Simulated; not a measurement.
# N2O on TiO2 (Anatase) (101), part 2 of 4

Aim: for TiO2 (Anatase), cut and relax a (101) slab, then find where and how strongly N2O adsorbs.

DFT PBE+D3(BJ), scalar-relativistic, plane waves, PAW. Earlier steps stand in the parts before.

## (4) Start: N2O, top (O)

input.yaml

```yaml
crystal:
  lattice:
    - [7.5747342085, 0.0, 0.0]
    - [-1.8936835521, 5.1467408137, 0.0]
    - [0.0, 0.0, 30.7095230012]
  atoms:
    - { symbol: O, position: [0.1576537502, 0.630615001, 0.2767871061] }
    - { symbol: O, position: [0.6576537502, 0.630615001, 0.2767871061] }
    - { symbol: Ti, position: [0.0676893311, 0.2707573244, 0.3006515947] }
    - { symbol: Ti, position: [0.5676893311, 0.2707573244, 0.3006515947] }
    - { symbol: O, position: [0.299576083, 0.1983043321, 0.305456421] }
    - { symbol: O, position: [0.799576083, 0.1983043321, 0.305456421] }
    - { symbol: O, position: [0.4777249119, 0.9108996478, 0.3245160834] }
    - { symbol: O, position: [0.9777249119, 0.9108996478, 0.3245160834] }
    - { symbol: Ti, position: [0.2096116639, 0.8384466555, 0.3293209097] }
    - { symbol: Ti, position: [0.7096116639, 0.8384466555, 0.3293209097] }
    - { symbol: O, position: [0.1196472447, 0.4785889789, 0.3531853983] }
    - { symbol: O, position: [0.6196472447, 0.4785889789, 0.3531853983] }
    - { symbol: O, position: [0.2253430813, 0.9013723253, 0.3914643658] }
    - { symbol: O, position: [0.7253430813, 0.9013723253, 0.3914643658] }
    - { symbol: Ti, position: [0.1353786622, 0.5415146487, 0.4153288544] }
    - { symbol: Ti, position: [0.6353786622, 0.5415146487, 0.4153288544] }
    - { symbol: O, position: [0.3672654141, 0.4690616564, 0.4201336807] }
    - { symbol: O, position: [0.8672654141, 0.4690616564, 0.4201336807] }
    - { symbol: O, position: [0.545299587, 0.1811984248, 0.4386889418] }
    - { symbol: O, position: [0.045299587, 0.1811984248, 0.4386889418] }
    - { symbol: Ti, position: [0.2747826843, 0.0991309145, 0.4428054139] }
    - { symbol: Ti, position: [0.7747826843, 0.0991309145, 0.4428054139] }
    - { symbol: O, position: [0.1892030286, 0.7568139374, 0.468709503] }
    - { symbol: O, position: [0.6892030286, 0.7568139374, 0.468709503] }
    - { symbol: O, position: [0.298543189, 0.1941715385, 0.5050076742] }
    - { symbol: O, position: [0.798543189, 0.1941715385, 0.5050076742] }
    - { symbol: Ti, position: [0.2071025444, 0.8284137388, 0.5353688306] }
    - { symbol: Ti, position: [0.7071025444, 0.8284137388, 0.5353688306] }
    - { symbol: O, position: [0.438772657, 0.755093706, 0.5359070879] }
    - { symbol: O, position: [0.938772657, 0.755093706, 0.5359070879] }
    - { symbol: O, position: [0.6184374994, 0.4737530703, 0.5619177651] }
    - { symbol: O, position: [0.1184374994, 0.4737530703, 0.5619177651] }
    - { symbol: Ti, position: [0.3428306612, 0.3713248858, 0.5547693921] }
    - { symbol: Ti, position: [0.8428306612, 0.3713248858, 0.5547693921] }
    - { symbol: O, position: [0.2645213797, 0.058090299, 0.5823487035] }
    - { symbol: O, position: [0.7645213797, 0.058090299, 0.5823487035] }
    - { symbol: "N", position: [0.2645213797, 0.058090299, 0.6435674987] }
    - { symbol: "N", position: [0.2645213797, 0.058090299, 0.6803639022] }
    - { symbol: O, position: [0.2645213797, 0.058090299, 0.7191140971] }
basis:
  ecutwfc: 420
kpoints:
  mp_grid: { grid: [4, 5, 1] }
hamiltonian:
  xc: pbe
  dispersion: d3bj
scf:
  occupations: { method: gaussian, width: 0.05 }
output:
  forces: true
  eigenvalues: true
  write_density: true
  write_potential: true
  elf: true
  volumetric_format: npy
relax:
  adjacent_minimum: "off"
  f_tol: 0.03
  max_steps: 70
  constraints:
    - { sites: [0, 1, 2, 3, 4, 5, 6, 7, 8, 9, 10, 11, 12, 13, 14, 15, 16, 17] }
efield:
  axis: 3
  dipole_correction: true
```

The run is started by

```sh
> dft run input.yaml --threads 8 --pin off --max-ram 22528MiB --backend cpu --events-out ev --progress --plain --runs-dir out
```

Standard output:

```text
Warning: RAYON_NUM_THREADS=8 ignored (pool sized by the plan → 8); use --threads N
Engine: dft, x86_64-unknown-linux-gnu
Pseudopotentials: kind: paw
Pseudopotential: O, paw, valence charge 6, recommended cutoff 420 eV (normal), O.paw
Pseudopotential: Ti, paw, valence charge 12, recommended cutoff 420 eV (normal), Ti.paw
Pseudopotential: N, paw, valence charge 5, recommended cutoff 420 eV (normal), N.paw
Functional definition: PBE
  parameter kappa = 0.804
  parameter beta = 0.06672455060314922
  exchange = pbe_x(kappa = kappa, mu = beta*pi^2/3)
  correlation = pbe_c(beta = beta)
Crystal: 39 atoms, lattice volume = 1197.217 Å³
Basis set: ecut = 420 eV, 23399 PW (Γ), exchange–correlation on 108×80×432 points (8 copies of the dense FFT grid, shifted against one another)
Bands: 191, of which v1, the nominal top of the filled ones, is band 152 counted from 1 (151 counted from 0)
Symmetry: 1 space group operations
Space group: P1 (ITA 1), of the structure as read, at distance tolerance 1.1e-4 Å
k-points: 11 of 20 (time reversal used)
Non-local potential: O, projectors of the file, l = 0: 2, l = 1: 2, l = 2: 1
Non-local potential: Ti, projectors of the file, l = 0: 3, l = 1: 2, l = 2: 3, l = 3: 1
Non-local potential: N, projectors of the file, l = 0: 2, l = 1: 2, l = 2: 1
PAW form: soft (Blöchl's): semilocal exchange-correlation on the pseudo side does not see the compensation charge
PAW one-centre angular grid: O, 110 points (default); XC on 64 Gauss nodes
PAW one-centre angular grid: Ti, 590 points (default); XC on 64 Gauss nodes
PAW one-centre angular grid: N, 110 points (default); XC on 64 Gauss nodes
Initial density: superposition of atomic densities (neutral atoms: chi_scale 0, normalization atom), corrected by the library's trained network
Initial wavefunctions: pseudopotential atomic-orbital guess
Functional: x = pbe(κ = 0.804, μ = 0.2195149727645171), c = pbe(β = 0.06672455060314922)
SCF iter   1: F=—  HF=-44998.696267 eV  |F-HF|=—  |Δ(HF+E_count)|=         —  Δρ=4.75e-3  dr2=4.06e-1  ethr=1.77e-3  p=-0.085 e·Å  D=-1.29e-2 V/Å  ΔV_dip=0.40 eV  dr2_dipole=1.87e-2  V_vac-E_F(+/−)=6.15/5.75 eV  ⟨swp⟩=6.3  Hψ=8291  notcnv=0  defer=20
efield: sawtooth ramp at fractional position 0.9480 (placed from the atoms, in the widest stretch of the axis that holds none; the zero of the levels goes with the place), width 0.1000; the density the first Hamiltonian is built on has a dipole p = -0.085 e·Å; the dipole correction subtracts the counter field D = -1.29e-2 V/Å, which shifts the + side's vacuum level by +0.40 eV against the − side's; the planar-averaged density in the ramp window peaks in size at 1.0e-5 e/Å³
preconditioner: auto → Resta (q_TF=auto, 2.171 Å⁻¹)  ε∞=3.5  [insulator: Δε(μ)=1.934 eV  Ē_g=9.790 eV  σ=0.050 eV  W_gap=1.00  n_scr=204 (ndim 8)  ℏωp=15.5 eV  f_vac=0.606  D(μ)=0.00/eV (n_scr^D=0)  ε∞_Penn≈3.5  vacuum switching on, ρ_ref=7.0e-3 e/Å³]
SCF iter   2: F=—  HF=-44998.657038 eV  |F-HF|=—  |Δ(HF+E_count)|=   3.92e-2  Δρ=3.35e-3  dr2=1.17e-1  ethr=1.33e-4  p=-0.133 e·Å  D=-2.01e-2 V/Å  ΔV_dip=0.62 eV  dr2_dipole=1.50e-3  V_vac-E_F(+/−)=6.16/5.54 eV  ⟨swp⟩=2.0  Hψ=3615  notcnv=0  defer=378
SCF iter   3: F=—  HF=-44998.645209 eV  |F-HF|=—  |Δ(HF+E_count)|=   1.18e-2  Δρ=1.62e-3  dr2=3.30e-2  ethr=3.86e-5  p=-0.123 e·Å  D=-1.87e-2 V/Å  ΔV_dip=0.57 eV  dr2_dipole=2.49e-5  V_vac-E_F(+/−)=6.20/5.62 eV  ⟨swp⟩=2.5  Hψ=2914  notcnv=0  defer=378
SCF iter   4: F=—  HF=-44998.643696 eV  |F-HF|=—  |Δ(HF+E_count)|=   1.51e-3  Δρ=7.91e-4  dr2=8.00e-3  ethr=1.09e-5  p=-0.110 e·Å  D=-1.66e-2 V/Å  ΔV_dip=0.51 eV  dr2_dipole=1.76e-5  V_vac-E_F(+/−)=6.11/5.60 eV  ⟨swp⟩=2.0  Hψ=2893  notcnv=0  defer=378
SCF iter   5: F=—  HF=-44998.644473 eV  |F-HF|=—  |Δ(HF+E_count)|=   7.78e-4  Δρ=3.72e-4  dr2=1.91e-3  ethr=2.63e-6  p=-0.108 e·Å  D=-1.64e-2 V/Å  ΔV_dip=0.50 eV  dr2_dipole=9.74e-6  V_vac-E_F(+/−)=6.10/5.59 eV  ⟨swp⟩=2.0  Hψ=3570  notcnv=0  defer=376
[... 72 lines left out ...]
  atom  23  O     -0.00122983     0.01029513    -0.00105860
  atom  24  O     -0.00014606     0.00344344     0.00407215
  atom  25  O     -0.00011969     0.00263148    -0.00134006
  atom  26  O     -0.00178234    -0.00032753     0.00188849
  atom  27  Ti    -0.00959507     0.00723807     0.00754170
  atom  28  Ti     0.00390285     0.00581254     0.00681717
  atom  29  O      0.00275707    -0.00150038    -0.00356659
  atom  30  O     -0.00199159    -0.00050306    -0.00047582
  atom  31  O      0.00230623     0.00267435    -0.00165275
  atom  32  O      0.00527637     0.00120528     0.00498491
  atom  33  Ti     0.01190357     0.00506470    -0.00797148
  atom  34  Ti    -0.01016076     0.00053793     0.00064413
  atom  35  O     -0.00345050    -0.01719405     0.00298263
  atom  36  O      0.00025144    -0.00371515    -0.00214196
  atom  37  N     -0.00000765     0.02705269     0.01840470
  atom  38  N     -0.01022521     0.00288071    -0.00095326
  atom  39  O      0.00385477    -0.02736676    -0.01520628
  max |Σ_I F_I| component: 8.24e-5 eV/Å
--- Band table (eV; the first three rows and the last of 11) ---
[... 4 lines left out ...]
--- Relaxed structure (69 steps of the walk, 67 accepted, 0 SCFs on fresh bases) ---
  F+E_penalty+E_count = -45000.63231169 eV   max|allowed force component| = 2.737e-2 eV/Å
  atoms:
    - { symbol: O, position: [0.15765375019999997, 0.6306150009999999, 0.27678710609999996] }
    - { symbol: O, position: [0.6576537501999999, 0.6306150009999999, 0.27678710609999996] }
    - { symbol: Ti, position: [0.06768933109999999, 0.27075732439999994, 0.30065159469999997] }
    - { symbol: Ti, position: [0.5676893311, 0.27075732439999994, 0.30065159469999997] }
    - { symbol: O, position: [0.299576083, 0.19830433209999995, 0.3054564209999999] }
    - { symbol: O, position: [0.799576083, 0.19830433209999995, 0.3054564209999999] }
    - { symbol: O, position: [0.47772491189999994, 0.9108996477999999, 0.32451608339999993] }
    - { symbol: O, position: [0.9777249119, 0.9108996477999999, 0.32451608339999993] }
    - { symbol: Ti, position: [0.20961166389999997, 0.8384466554999999, 0.3293209096999999] }
    - { symbol: Ti, position: [0.7096116639, 0.8384466554999999, 0.3293209096999999] }
    - { symbol: O, position: [0.11964724469999997, 0.4785889788999999, 0.3531853982999999] }
    - { symbol: O, position: [0.6196472446999999, 0.4785889788999999, 0.3531853982999999] }
    - { symbol: O, position: [0.22534308129999994, 0.9013723252999999, 0.3914643657999999] }
    - { symbol: O, position: [0.7253430812999999, 0.9013723252999999, 0.3914643657999999] }
    - { symbol: Ti, position: [0.13537866219999997, 0.5415146486999999, 0.41532885439999995] }
    - { symbol: Ti, position: [0.6353786622, 0.5415146486999999, 0.41532885439999995] }
    - { symbol: O, position: [0.3672654141, 0.46906165639999997, 0.4201336806999999] }
    - { symbol: O, position: [0.8672654141, 0.46906165639999997, 0.4201336806999999] }
    - { symbol: O, position: [0.5452090302758992, 0.18140470182196322, 0.4388715516439741] }
    - { symbol: O, position: [0.0454802768732587, 0.18123785666804776, 0.4386646669879886] }
    - { symbol: Ti, position: [0.2749671455230933, 0.10033176969348377, 0.44326772838490763] }
    - { symbol: Ti, position: [0.7750610714127388, 0.10011339971115135, 0.44258360858330115] }
    - { symbol: O, position: [0.18870941277682018, 0.7558534217755768, 0.46859750184910626] }
    - { symbol: O, position: [0.6892417504649156, 0.7551223236070175, 0.46844491170055386] }
    - { symbol: O, position: [0.29700139286049365, 0.19142486540782158, 0.5057780899518717] }
    - { symbol: O, position: [0.7986688146398188, 0.18931466275436895, 0.504621497554024] }
    - { symbol: Ti, position: [0.20673924581810726, 0.8239414954820047, 0.5345861930058112] }
    - { symbol: Ti, position: [0.7054374039671668, 0.8215579843676776, 0.5344733958469803] }
    - { symbol: O, position: [0.437274962141733, 0.7488578897498095, 0.5352117854534498] }
    - { symbol: O, position: [0.93824684388779, 0.7512570143096932, 0.5357781963741908] }
    - { symbol: O, position: [0.6186846512030479, 0.4679292416507989, 0.560857813796079] }
    - { symbol: O, position: [0.11560358237557407, 0.46733134961490086, 0.5611438796863509] }
    - { symbol: Ti, position: [0.3413137932622802, 0.36619488207498635, 0.5566448229404063] }
    - { symbol: Ti, position: [0.8420794971424366, 0.36570328136802377, 0.5543320946857889] }
    - { symbol: O, position: [0.2650384521918017, 0.048598322061763115, 0.5827491184533786] }
    - { symbol: O, position: [0.760850687602415, 0.05183153953577711, 0.582005958518342] }
    - { symbol: N, position: [0.4027446419298736, 0.603179647585095, 0.6308223366397795] }
    - { symbol: N, position: [0.45161244181554283, 0.7959612944570227, 0.6487932635875191] }
    - { symbol: O, position: [0.5015248090149921, 0.9934734133950625, 0.6682992849851404] }
```

Wall time 41 min (8 threads of Intel Xeon 6975P-C (Granite Rapids), shared host); peak memory 8.2 GiB.

Step by step:

| step | E - E(step 1) (eV/cell) | largest force component (eV/Å) |
| --- | --- | --- |
| 1 | 0.0000 | 4.7693 |
| 2 | -0.9486 | 1.7075 |
| 3 | -1.2861 | 0.4656 |
| 4 | -1.4350 | 0.3438 |
| 5 | -1.5163 | 0.1467 |
| 6 | -1.5593 | 0.2729 |
| 7 | -1.5842 | 0.2081 |
| 8 | -1.5998 | 0.2666 |
| 9 | -1.6065 | 0.9132 |
| 10 | -1.6302 | 0.2217 |
| 11 | -1.6463 | 0.1460 |
| 12 | -1.6520 | 0.8486 |
| 13 | -1.6726 | 0.5155 |
| 14 | -1.6952 | 0.1727 |
| 15 | -1.7159 | 0.0710 |
| 16 | -1.7380 | 0.0892 |
| 17 | -1.7621 | 0.1068 |
| 18 | -1.7873 | 0.1178 |
| 19 | -1.8119 | 0.1288 |
| 20 | -1.8325 | 0.0636 |
| 21 | -1.8440 | 0.0980 |
| 22 | -1.8480 | 0.1918 |
| 23 | -1.8509 | 0.3390 |
| 24 | -1.8526 | 0.6296 |
| 25 | -1.8547 | 0.3568 |
| 26 | -1.8560 | 0.1633 |
| 27 | -1.8567 | 0.0498 |
| 28 | -1.8575 | 0.1164 |
| 29 | -1.8579 | 0.1687 |
| 30 | -1.8584 | 0.1102 |
| 31 | -1.8587 | 0.0095 |
| 32 | -1.8587 | 0.0091 |
| 33 | -1.8592 | 0.0767 |
| 34 | -1.8584 | 0.4604 |
| 35 | -1.8596 | 0.0565 |
| 36 | -1.8598 | 0.1720 |
| 37 | -1.8601 | 0.1352 |
| 38 | -1.8605 | 0.0517 |
| 39 | -1.8611 | 0.0891 |
| 40 | -1.8599 | 0.5419 |
| 41 | -1.8617 | 0.0941 |
| 42 | -1.8622 | 0.1605 |
| 43 | -1.8626 | 0.2641 |
| 44 | -1.8634 | 0.1826 |
| 45 | -1.8648 | 0.0824 |
| 46 | -1.8655 | 0.4743 |
| 47 | -1.8677 | 0.2293 |
| 48 | -1.8700 | 0.3458 |
| 49 | -1.8719 | 0.5368 |
| 50 | -1.8764 | 0.3078 |
| 51 | -1.8817 | 0.2306 |
| 52 | -1.8863 | 0.4496 |
| 53 | -1.8913 | 0.5623 |
| 54 | -1.8996 | 0.4852 |
| 55 | -1.9094 | 0.3523 |
| 56 | -1.9179 | 0.2717 |
| 57 | -1.9239 | 0.4553 |
| 58 | -1.9313 | 0.3734 |
| 59 | -1.9392 | 0.3657 |
| 60 | -1.9471 | 0.2975 |
| 61 | -1.9545 | 0.4258 |
| 62 | -1.9624 | 0.4824 |
| 63 | -1.9713 | 0.4000 |
| 64 | -1.9794 | 0.2908 |
| 65 | -1.9832 | 0.4715 |
| 66 | -1.9851 | 0.1711 |
| 67 | -1.9873 | 0.0928 |
| 68 | -1.9879 | 0.0274 |
| 69 | -1.9879 | 0.0274 |

Step 1 is the start. Steps 34, 40 were tried and not accepted.

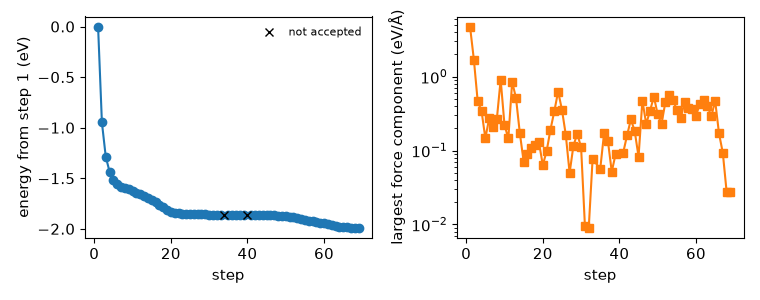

Energy and largest force along the relaxation.

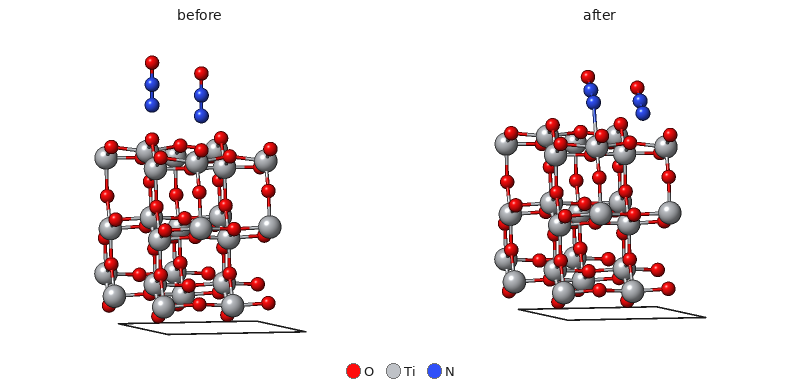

Before and after, at one scale.

From the log: gap on the mesh 1.99 eV; ionisation potential 6.67 eV (top face), 6.70 eV (bottom face); electron affinity 4.68 eV (top face), 4.70 eV (bottom face); dipole along +c 0.006 e·Å per cell.

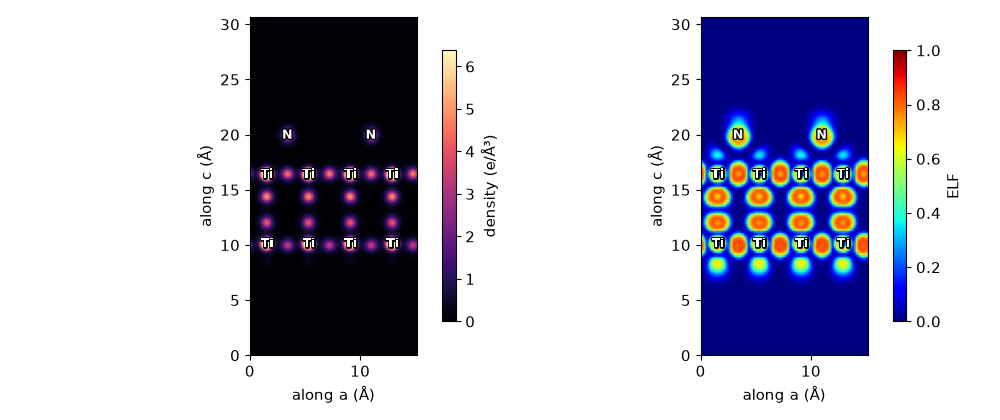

Density (left) and ELF (right) in a lattice plane of the grid's cell (edges 7.57 and 30.71 Å, at 0.822 of the third edge), which holds Ti and N. Only atoms in the plane are labelled; the density scale stops at 6.38 e/Å³. Both are smooth fields of the valence electrons: close to the nuclei they are not physical.

Outside the cores ELF peaks at 0.93 beside N, off the lines to its neighbours, 0.7 Å from N; 0.89 beside O, off the lines to its neighbours, 0.6 Å from O; 0.85 in the shell around O, 0.6 Å from O.

(Continued in part 3 of 4.)
